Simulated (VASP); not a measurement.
# Core levels calculation, with input and output: Al$_{2}$Pt (part 1 of 2)

Al$_{2}$Pt (Fm-3m, 12 atoms in the cell), computed with Kohn-Sham DFT of a periodic cell, PBEsol, VASP PAW PBE potentials, recommended, no spin polarisation (VASP 6.6.1).

The structure derives from an entry of the Crystallography Open Database.

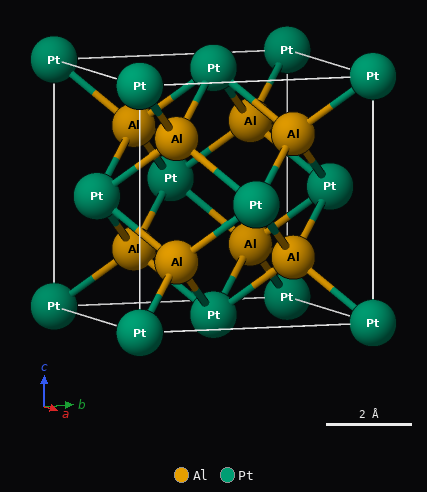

The input geometry (ball-and-stick view of the cell of the calculation, seen slightly off an axis).

INCAR
```
SYSTEM = Al2Pt
PREC = Accurate
ENCUT = 300
EDIFF = 1E-6
ISMEAR = 1
SIGMA = 0.1
LREAL = .False.
LASPH = .True.
NELM = 100
ALGO = Fast
ISIF = 2
LWAVE = .False.
LCHARG = .False.
GGA = PS
ICORELEVEL = 1
KPAR = 4
```

KPOINTS
```
Automatic mesh
0
Gamma
  5 5 5
  0 0 0
```

POSCAR
```
Al2Pt
1.0
    5.9100000000      0.0000000000      0.0000000000
    0.0000000000      5.9100000000      0.0000000000
    0.0000000000      0.0000000000      5.9100000000
Al Pt
8 4
Direct
    0.2500000000      0.2500000000      0.2500000000
    0.7500000000      0.7500000000      0.2500000000
    0.7500000000      0.2500000000      0.7500000000
    0.2500000000      0.7500000000      0.7500000000
    0.7500000000      0.7500000000      0.7500000000
    0.2500000000      0.2500000000      0.7500000000
    0.2500000000      0.7500000000      0.2500000000
    0.7500000000      0.2500000000      0.2500000000
    0.0000000000      0.0000000000      0.0000000000
    0.5000000000      0.5000000000      0.0000000000
    0.5000000000      0.0000000000      0.5000000000
    0.0000000000      0.5000000000      0.5000000000
```

Run on 4 threads of AMD EPYC (Zen 3), 1656 GiB of memory available, shared host.

Run as:
```bash
cat potpaw_PBE.64/Al/POTCAR potpaw_PBE.64/Pt/POTCAR > POTCAR
mpirun -np 4 vasp_std > vasp.out
```

OSZICAR
```
N       E                     dE             d eps       ncg     rms          rms(c)
DAV:   1     0.168647654617E+03    0.16865E+03   -0.19396E+04   788   0.901E+02
DAV:   2    -0.640364419183E+02   -0.23268E+03   -0.21930E+03   982   0.188E+02
DAV:   3    -0.735619699216E+02   -0.95255E+01   -0.91538E+01   936   0.371E+01
DAV:   4    -0.737046147066E+02   -0.14264E+00   -0.14250E+00   893   0.517E+00
DAV:   5    -0.737078539517E+02   -0.32392E-02   -0.32378E-02   914   0.755E-01    0.176E+01
RMM:   6    -0.715291071482E+02    0.21787E+01   -0.13439E+01   792   0.156E+01    0.440E+00
RMM:   7    -0.712725042306E+02    0.25660E+00   -0.88701E-01   820   0.361E+00    0.276E+00
RMM:   8    -0.711568851620E+02    0.11562E+00   -0.28920E-01   818   0.193E+00    0.594E-01
RMM:   9    -0.711561332370E+02    0.75193E-03   -0.73990E-02   867   0.939E-01    0.424E-01
RMM:  10    -0.711572092234E+02   -0.10760E-02   -0.12168E-02   891   0.359E-01    0.380E-01
RMM:  11    -0.711578682102E+02   -0.65899E-03   -0.24041E-03   872   0.187E-01    0.233E-01
RMM:  12    -0.711572527781E+02    0.61543E-03   -0.16889E-03   849   0.137E-01    0.278E-02
RMM:  13    -0.711572714874E+02   -0.18709E-04   -0.21805E-04   872   0.553E-02    0.238E-02
RMM:  14    -0.711572753616E+02   -0.38741E-05   -0.38965E-05   906   0.227E-02    0.247E-02
RMM:  15    -0.711572825932E+02   -0.72316E-05   -0.44473E-05   854   0.225E-02    0.323E-02
RMM:  16    -0.711572815323E+02    0.10609E-05   -0.69044E-06   766   0.135E-02    0.388E-02
RMM:  17    -0.711572814471E+02    0.85288E-07   -0.97295E-07   505   0.426E-03
   1 F= -.71157281E+02 E0= -.71158845E+02  d E =0.468964E-02
```

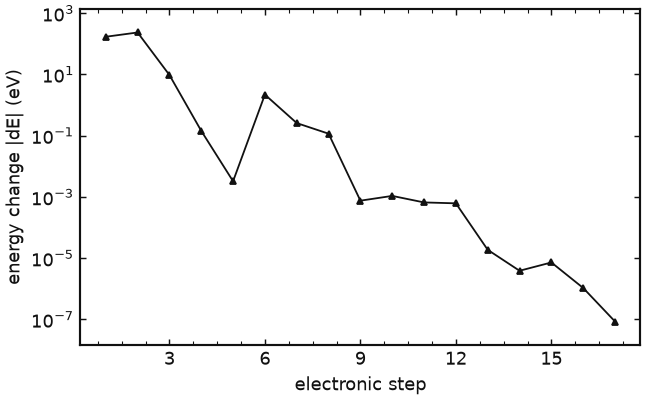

Convergence of the self-consistent field: energy change |dE| against the electronic step. It takes 17 electronic steps. The density is held fixed in the first few steps, and dE rises again when its update begins.

Parts of OUTCAR
```
SYSTEM = Al2Pt
   PREC = Accurate
   ENCUT = 300
   EDIFF = 1E-6
   ISMEAR = 1
   LREAL = .False.
   LASPH = .True.
   NELM = 100
   ISIF = 2
   GGA = PS

 ion  position               nearest neighbor table
   1  0.250  0.250  0.250-   9 2.56  10 2.56  11 2.56  12 2.56   7 2.96   8 2.96   6 2.96   6 2.96
                             7 2.96   8 2.96
   2  0.750  0.750  0.250-   9 2.56  10 2.56  11 2.56  12 2.56   7 2.96   8 2.96   5 2.96   5 2.96
                             8 2.96   7 2.96
   3  0.750  0.250  0.750-   9 2.56  10 2.56  11 2.56  12 2.56   6 2.96   8 2.96   5 2.96   8 2.96
                             5 2.96   6 2.96
   4  0.250  0.750  0.750-   9 2.56  10 2.56  11 2.56  12 2.56   6 2.96   7 2.96   5 2.96   7 2.96
                             6 2.96   5 2.96
   5  0.750  0.750  0.750-   9 2.56  10 2.56  11 2.56  12 2.56   3 2.96   4 2.96   2 2.96   2 2.96
                             3 2.96   4 2.96
   6  0.250  0.250  0.750-   9 2.56  10 2.56  11 2.56  12 2.56   3 2.96   4 2.96   1 2.96   1 2.96
                             4 2.96   3 2.96
   7  0.250  0.750  0.250-   9 2.56  10 2.56  11 2.56  12 2.56   2 2.96   4 2.96   1 2.96   4 2.96
                             1 2.96   2 2.96
   8  0.750  0.250  0.250-   9 2.56  10 2.56  11 2.56  12 2.56   2 2.96   3 2.96   1 2.96   3 2.96
                             2 2.96   1 2.96
   9  0.000  0.000  0.000-   1 2.56   2 2.56   3 2.56   4 2.56   5 2.56   6 2.56   7 2.56   8 2.56

  10  0.500  0.500  0.000-   1 2.56   2 2.56   3 2.56   4 2.56   5 2.56   6 2.56   7 2.56   8 2.56

  11  0.500  0.000  0.500-   1 2.56   2 2.56   3 2.56   4 2.56   5 2.56   6 2.56   7 2.56   8 2.56

  12  0.000  0.500  0.500-   1 2.56   2 2.56   3 2.56   4 2.56   5 2.56   6 2.56   7 2.56   8 2.56

  LATTYP: Found a simple cubic cell.
 ALAT       =     5.9100000000

  Lattice vectors:

 A1 = (   5.9100000000,   0.0000000000,   0.0000000000)
 A2 = (   0.0000000000,   5.9100000000,   0.0000000000)
 A3 = (   0.0000000000,   0.0000000000,   5.9100000000)

Analysis of symmetry for initial positions (statically):
=====================================================================
 Subroutine PRICEL returns following result:

  LATTYP: Found a face centered cubic cell.
 ALAT       =     5.9100000000

  Lattice vectors:

 A1 = (   2.9550000000,  -2.9550000000,   0.0000000000)
 A2 = (   2.9550000000,   0.0000000000,   2.9550000000)
 A3 = (   0.0000000000,  -2.9550000000,   2.9550000000)

   4 primitive cells build up your supercell.

 Routine SETGRP: Setting up the symmetry group for a
 simple cubic supercell.

 Subroutine GETGRP returns: Found 48 space group operations
 (whereof 48 operations were pure point group operations)
 out of a pool of 48 trial point group operations.

The static configuration has the point symmetry O_h .

Analysis of symmetry for dynamics (positions and initial velocities):
=====================================================================
 Subroutine PRICEL returns following result:

  LATTYP: Found a face centered cubic cell.
 ALAT       =     5.9100000000

  Lattice vectors:

 A1 = (   2.9550000000,  -2.9550000000,   0.0000000000)
 A2 = (   2.9550000000,   0.0000000000,   2.9550000000)
 A3 = (   0.0000000000,  -2.9550000000,   2.9550000000)

   4 primitive cells build up your supercell.

 Routine SETGRP: Setting up the symmetry group for a
 simple cubic supercell.

 Subroutine GETGRP returns: Found 48 space group operations
 (whereof 48 operations were pure point group operations)
 out of a pool of 48 trial point group operations.

The dynamic configuration has the point symmetry O_h .

 Subroutine INISYM returns: Found 48 space group operations
 (whereof 48 operations are pure point group operations),
 and found     4 'primitive' translations

----------------------------------------------------------------------------------------

                                     Primitive cell

  volume of cell :      51.6063

  direct lattice vectors                    reciprocal lattice vectors
     2.955000000 -2.955000000  0.000000000     0.169204738 -0.169204738 -0.169204738
     2.955000000  0.000000000  2.955000000     0.169204738  0.169204738  0.169204738
     0.000000000 -2.955000000  2.955000000    -0.169204738 -0.169204738  0.169204738

  length of vectors
     4.179001077  4.179001077  4.179001077     0.293071203  0.293071203  0.293071203

  position of ions in fractional coordinates (direct lattice)
     0.750000000  0.750000000  0.750000000
     0.250000000  0.250000000  0.250000000
     0.000000000  0.000000000  0.000000000

  ion indices of the primitive-cell ions
   primitive index   ion index
                 1           1
                 2           7
                 3           9

----------------------------------------------------------------------------------------

 KPOINTS: Automatic mesh

Automatic generation of k-mesh.
 Grid dimensions read from file:
 generate k-points for:    5    5    5

 Generating k-lattice:

  Cartesian coordinates                     Fractional coordinates (reciprocal lattice)
     0.033840948  0.000000000  0.000000000     0.200000000  0.000000000  0.000000000
     0.000000000  0.033840948  0.000000000     0.000000000  0.200000000  0.000000000
     0.000000000  0.000000000  0.033840948     0.000000000  0.000000000  0.200000000

  Length of vectors
     0.033840948  0.033840948  0.033840948

  Shift w.r.t. Gamma in fractional coordinates (k-lattice)
     0.000000000  0.000000000  0.000000000

 Subroutine IBZKPT returns following result:
 ===========================================

 Found     10 irreducible k-points:

 Following reciprocal coordinates:
            Coordinates               Weight
  0.000000  0.000000  0.000000      1.000000
  0.200000  0.000000  0.000000      6.000000
  0.400000  0.000000  0.000000      6.000000
  0.200000  0.200000  0.000000     12.000000
  0.400000  0.200000  0.000000     24.000000
  0.400000  0.400000  0.000000     12.000000
  0.200000  0.200000  0.200000      8.000000
  0.400000  0.200000  0.200000     24.000000
  0.400000  0.400000  0.200000     24.000000
  0.400000  0.400000  0.400000      8.000000
   k-points           NKPTS =     10   k-points in BZ     NKDIM =     10   number of bands    NBANDS=     39
   number of dos      NEDOS =    301   number of ions     NIONS =     12
   total plane-waves  NPLWV =  46656
   dimension x,y,z NGX =    36 NGY =   36 NGZ =   36
   dimension x,y,z NGXF=    72 NGYF=   72 NGZF=   72
   ions per type =               8   4
   NGX,Y,Z   is equivalent  to a cutoff of  10.13, 10.13, 10.13 a.u.
   NGXF,Y,Z  is equivalent  to a cutoff of  20.25, 20.25, 20.25 a.u.
 SYSTEM =  Al2Pt
   PREC   = accura    normal or accurate (medium, high low for compatibility)
   ISTART =      0    job   : 0-new  1-cont  2-samecut
   ICHARG =      2    charge: 1-file 2-atom 10-const
   ISPIN  =      1    spin polarized calculation?
   LNONCOLLINEAR =      F non collinear calculations
   LSORBIT =      F    spin-orbit coupling
   LASPH  =      T    aspherical Exc in radial PAW
   ENCUT  =  300.0 eV  22.05 Ry    4.70 a.u.   8.35  8.35  8.35*2*pi/ulx,y,z
   NELM   =    100;   NELMIN=  2; NELMDL= -5     # of ELM steps
   EDIFF  = 0.1E-05   stopping-criterion for ELM
   LREAL  =      F    real-space projection
   EDIFFG = 0.1E-04   stopping-criterion for IOM
   NSW    =      0    number of steps for IOM
   IBRION =     -1    ionic relax: 0-MD 1-quasi-New 2-CG
   NFREE  =      0    steps in history (QN), initial steepest desc. (CG)
   ISIF   =      2    stress and relaxation
   ISYM   =      2    0-nonsym 1-usesym 2-fastsym
   POTIM  = 0.5000    time-step for ionic-motion
   TEBEG  =    0.0;   TEEND  =   0.0 temperature during run
   PSTRESS=    0.0 pullay stress
   NELECT =      64.0000    total number of electrons
   NUPDOWN=      -1.0000    fix difference up-down
   EMIN   =  10.00;   EMAX   =-10.00  energy-range for DOS
   EFERMI =   0.00;   METHOD = LEGACY
   ISMEAR =     1;   SIGMA  =   0.10  broadening in eV -4-tet -1-fermi 0-gaus
   EFERMI_NEDOS =   21; number of points for ismear=-14 and -15
   IALGO  =     68    algorithm
   IMIX   =      4    mixing-type and parameters
     AMIX     =   0.40;   BMIX     =  1.00
     AMIX_MAG =   1.60;   BMIX_MAG =  1.00
  volume/ion in A,a.u.               =      17.20       116.09
  Fermi-wavevector in a.u.,A,eV,Ry     =   1.108019  2.093853 16.703966  1.227707
  Thomas-Fermi vector in A             =   2.244541
   LORBIT       =      0    0 simple, 1 ext, 2 COOP (PROOUT), +10 PAW based schemes
   GGA     = PS    functional components
   LHFCALC =     F    Hartree Fock is set to
   AEXX    =    0.0000 exact exchange contribution
   IVDW    =     0    specifies the selected vdW correction
   LEPSILON=     F    determine dielectric tensor
   LRPA    =     F    only Hartree local field effects (RPA)
 non-spin polarized calculation
 RMM-DIIS sequential band-by-band and
 Methfessel and Paxton  Order N= 1 SIGMA  =   0.10
  energy-cutoff  :      300.00
  volume of cell :      206.43
 maximum number of plane-waves:      2469
 NGX is ok and might be reduce to    36
   NGX = 17   NGY = 17   NGZ = 17

 number of electron      63.9999944 magnetization

 Free energy of the ion-electron system (eV)
  ---------------------------------------------------
  ext. energy  EPLUGINS =         0.00000000
  ---------------------------------------------------
  free energy    TOTEN  =       -71.15728145 eV

  energy without entropy =      -71.16197109  energy(sigma->0) =      -71.15884466
```

The VASP run behind this (12 atoms in its input) took 24 s of wall time on 4 MPI ranks of AMD EPYC 7R13 (Zen 3). The machine was shared with other jobs.
